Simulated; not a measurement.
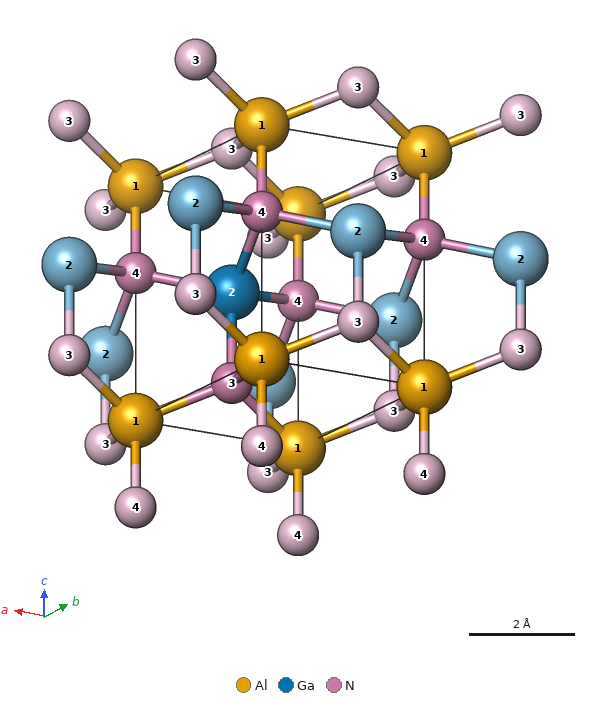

Fig. 1: The input geometry (ball-and-stick view of the cell of the calculation, seen at an oblique angle; neighbours outside the cell are drawn fainter; atoms are numbered from 1 in the order of the input).

AlGaN2: single-point calculation

AlGaN2 (P3m1, 4 atoms in the cell), computed with DFT, PBE, plane waves, PAW, no spin polarisation.

The structure derives from a Materials Project entry. Some settings of this run were made unusual or wrong on purpose. Figures and captions count atoms from 1; the log counts them from 0 in places.

Input:
```yaml
crystal:
  lattice:
    - [3.2727427856, 0.0, 0.0]
    - [-1.6363713928, 2.8342783924, 0.0]
    - [0.0, 0.0, 5.3148644179]
  atoms:
    - { symbol: Al, position: [0.0, 0.0, 0.9986775779] }
    - { symbol: Ga, position: [0.6666666667, 0.3333333333, 0.4977331628] }
    - { symbol: "N", position: [0.6666666667, 0.3333333333, 0.1116792258] }
    - { symbol: "N", position: [0.0, 0.0, 0.6283100435] }
basis:
  ecutwfc: 420
kpoints:
  mp_grid: { grid: [9, 8, 7] }
hamiltonian:
  xc: pbe
scf:
  occupations: { method: gaussian, width: 0.02 }
  max_iter: 50
output:
  forces: true
  eigenvalues: true
  stress: true
```

Launch command:
```bash
dft run input.yaml --threads 1 --pin off --max-ram 2560MiB --backend cpu --events-out ev --progress --plain --runs-dir out
```

What the program printed:
```
Warning: crystal.symmetry: narrowed to the stabiliser of the k-point mesh — unitary ops 6 → 1; excluded 5 operations that carry a point of the 9×8×7 mesh (shift [0, 0, 0]) off the mesh (the run samples exactly the mesh kpoints.mp_grid names, as under crystal.symmetry.detect: false, and its converged state has the mesh's symmetry, not the crystal's; ε∞, the Born charges and the force constants of a linear response (`dielectric:` by the response, `phonons.method: dfpt`) are averaged over those of the crystal's operations that the state keeps within a tolerance, where `mesh_tensors`, `unaveraged_element` or `gamma_mean_max_change_ev_ang2` stands beside them; a row that `dielectric.field_direction` solves alone is averaged likewise, with nothing beside; a Γ-centred mesh of equal divisions is mapped onto itself by every operation and keeps the whole group, as does a half-shifted one under kpoints.further_shifts: images)
Engine: dft, x86_64-unknown-linux-gnu
Pseudopotentials: kind: paw
Pseudopotential: Al, paw, valence charge 3, recommended cutoff 420 eV (normal), Al.paw
Pseudopotential: Ga, paw, valence charge 13, recommended cutoff 420 eV (normal), Ga.paw
Pseudopotential: N, paw, valence charge 5, recommended cutoff 420 eV (normal), N.paw
Functional definition: PBE
  parameter kappa = 0.804
  parameter beta = 0.06672455060314922
  exchange = pbe_x(kappa = kappa, mu = beta*pi^2/3)
  correlation = pbe_c(beta = beta)
Crystal: 4 atoms, lattice volume = 49.300 Å³
Basis set: ecut = 420 eV, 989 PW (Γ), exchange–correlation on 48×48×72 points (8 copies of the dense FFT grid, shifted against one another)
Bands: 17, of which v1, the nominal top of the filled ones, is band 13 counted from 1 (12 counted from 0)
Symmetry: 1 space group operations
k-points: 253 of 504 (time reversal used)
Non-local potential: Al, projectors of the file, l = 0: 2, l = 1: 2, l = 2: 1
Non-local potential: Ga, projectors of the file, l = 0: 2, l = 1: 2, l = 2: 3, l = 3: 1
Non-local potential: N, projectors of the file, l = 0: 2, l = 1: 2, l = 2: 1
PAW form: soft (Blöchl's): semilocal exchange-correlation on the pseudo side does not see the compensation charge
PAW one-centre angular grid: Al, 110 points (default); XC on 64 Gauss nodes
PAW one-centre angular grid: Ga, 590 points (default); XC on 64 Gauss nodes
PAW one-centre angular grid: N, 110 points (default); XC on 64 Gauss nodes
Initial density: superposition of atomic densities (neutral atoms: chi_scale 0, normalization atom), corrected by the library's trained network
Initial wavefunctions: pseudopotential atomic-orbital guess
Functional: x = pbe(κ = 0.804, μ = 0.2195149727645171), c = pbe(β = 0.06672455060314922)
SCF iter   1: F=—  HF=-5091.918294 eV  |F-HF|=—  |Δ(HF+E_count)|=         —  Δρ=1.69e-3  dr2=2.90e-3  ethr=1.77e-3  ⟨swp⟩=6.0  Hψ=21931  notcnv=0
preconditioner: auto → none  [insulator: Δε(μ)=2.018 eV  Ē_g=14.822 eV  σ=0.020 eV  W_gap=1.00  n_scr=10 (ndim 8)  ℏωp=27.0 eV  f_vac=0.000  D(μ)=0.00/eV (n_scr^D=0)  ε∞_Penn≈4.3]
SCF iter   2: F=—  HF=-5091.918275 eV  |F-HF|=—  |Δ(HF+E_count)|=   1.89e-5  Δρ=6.50e-4  dr2=3.45e-4  ethr=1.11e-5  ⟨swp⟩=2.1  Hψ=8829  notcnv=0
SCF iter   3: F=—  HF=-5091.918310 eV  |F-HF|=—  |Δ(HF+E_count)|=   3.47e-5  Δρ=2.15e-4  dr2=4.39e-5  ethr=1.33e-6  ⟨swp⟩=2.8  Hψ=7958  notcnv=0
SCF iter   4: F=—  HF=-5091.918154 eV  |F-HF|=—  |Δ(HF+E_count)|=   1.55e-4  Δρ=1.00e-4  dr2=1.96e-6  ethr=1.69e-7  ⟨swp⟩=2.2  Hψ=6913  notcnv=0
SCF iter   5: F=—  HF=-5091.918157 eV  |F-HF|=—  |Δ(HF+E_count)|=   2.90e-6  Δρ=2.05e-5  dr2=1.04e-7  ethr=7.53e-9  ⟨swp⟩=2.6  Hψ=7642  notcnv=0
SCF iter   6: F=-5091.918158 eV  HF=-5091.918158 eV  |F-HF|=2.88e-9  |Δ(HF+E_count)|=   1.82e-7  Δρ=3.86e-6  dr2=5.92e-9  ethr=3.85e-10  ⟨swp⟩=5.0  Hψ=19857  notcnv=0
SCF 1 converged in 6 iterations: F = -5091.918158 eV  dr2 = 5.92e-9
  greatest PAW one-centre occupation: 0.995 electrons in one spin orbital (limit 2), on the Ga atom at site 1 (counted from 0), in its partial waves of l = 2
```

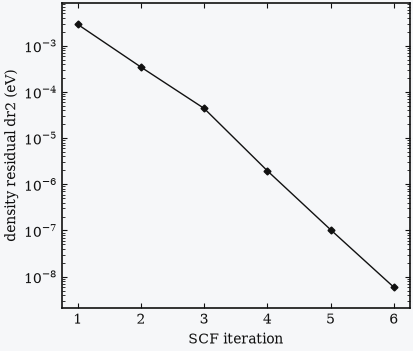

Fig. 2: Convergence of the self-consistent field: density residual dr2 against the SCF iteration. The residual falls at every step.

```
SCF converged after 6 iterations
Free energy (F): -5091.918158 eV
Harris-Foulkes:  -5091.918158 eV  (|F-HF|=2.88e-9)
Internal energy: -5091.918158 eV  (E = F + TS)
E sigma→0 (E₀):  -5091.918158 eV
Fermi energy:    8.030404 eV
--- Per-component energies (eV) ---
  E_band       = -32.148579
  E_kinetic    = 396.956082
  E_local      = -2649.864545  (includes V_loc(G=0)·N_el)
  E_nonlocal   = 528.598573
  E_hartree    = 1195.363956
  E_xc         = -227.468298
  E_vxc        = -237.937961  (∫ρ·V_xc dr)
  E_paw        = -2714.963585  (= ΣΔE_a)
  E_vpaw       = -460.630759  (= ΣTr[D̂ρ^β])
  E_aug_tail   = 0.000072  (compensation charges beyond the density's cutoff)
  E_ewald      = -1620.540415
  E_smearing   = -0.000000  (= −TS)
  E_closure    = 0.000000  (closes the sum)
  Σ components = -5091.918158   (vs F -5091.918158, Δ=0.00e0)
--- Forces (eV/Å), atoms counted from 1 ---
  atom   1  Al    -0.00003531     0.00000019     0.00369138
  atom   2  Ga    -0.00002151    -0.00000175     0.00395352
  atom   3  N      0.00004834    -0.00001109    -0.00670821
  atom   4  N      0.00000858     0.00001281    -0.00097136
  max |Σ_I F_I| component: 3.47e-5 eV/Å
--- Stress (GPa, compression-positive) ---
      -14.306912      -0.001574       0.000105
       -0.001574     -14.304096      -0.000095
        0.000105      -0.000149     -14.278685
  P = ⅓ Tr σ = -14.2966 GPa (-142.966 kbar)
--- Band table (eV; the first three rows and the last of 253) ---
  k-point 0: bands = ["-7.7752", "-6.9367", "-6.1689", "-6.1689", "-5.9840", "-5.9840", "-5.0970", "1.0858", "6.0969", "6.0969", "6.9305", "7.0238", "7.0238", "9.0369", "11.7369", "15.9360", "16.8226"]
  k-point 1: bands = ["-7.7265", "-6.9379", "-6.1690", "-6.1690", "-5.9842", "-5.9841", "-5.2195", "1.3379", "6.1254", "6.1254", "6.3938", "6.9924", "6.9924", "9.5119", "11.7811", "15.8074", "16.8178"]
  k-point 2: bands = ["-7.6017", "-6.9422", "-6.1690", "-6.1690", "-5.9845", "-5.9844", "-5.4961", "2.0060", "5.3757", "6.1986", "6.1986", "6.9127", "6.9127", "10.3283", "11.8649", "15.5081", "16.5995"]
  k-point 252: bands = ["-7.1875", "-6.5765", "-6.0855", "-6.0569", "-5.9716", "-5.4575", "-4.5840", "1.8879", "2.7700", "3.7168", "4.5854", "5.7881", "5.8848", "12.1678", "13.1288", "13.5986", "15.6132"]
```

What the run reported:

| quantity | value |
| --- | --- |
| outcome | converged |
| space group (tolerance 0.01 Å) | P3m1 (156) |
| electrons treated | 26 |
| free energy | −5091.9182 eV |
| Fermi energy | 8.030 eV |
| gap on the k-point mesh | 2.01 eV |
| pressure | −14.30 GPa |
| largest force (length of the vector) | 0.007 eV/Å |
| hardware | 1 thread of Intel Xeon @ 2.90GHz (Ice Lake), 10 GiB of memory available, shared host |
| wall time | 12 s |
| peak memory | 0.55 GiB |

Remarks:

This input holds a deliberate fault: a mesh that breaks the symmetry (`kpoints.mp_grid.grid`). The run converged; whether the setting changed the result can't be told without a sound run beside it. The program warns: the k-point mesh lowers the symmetry that the run can use.
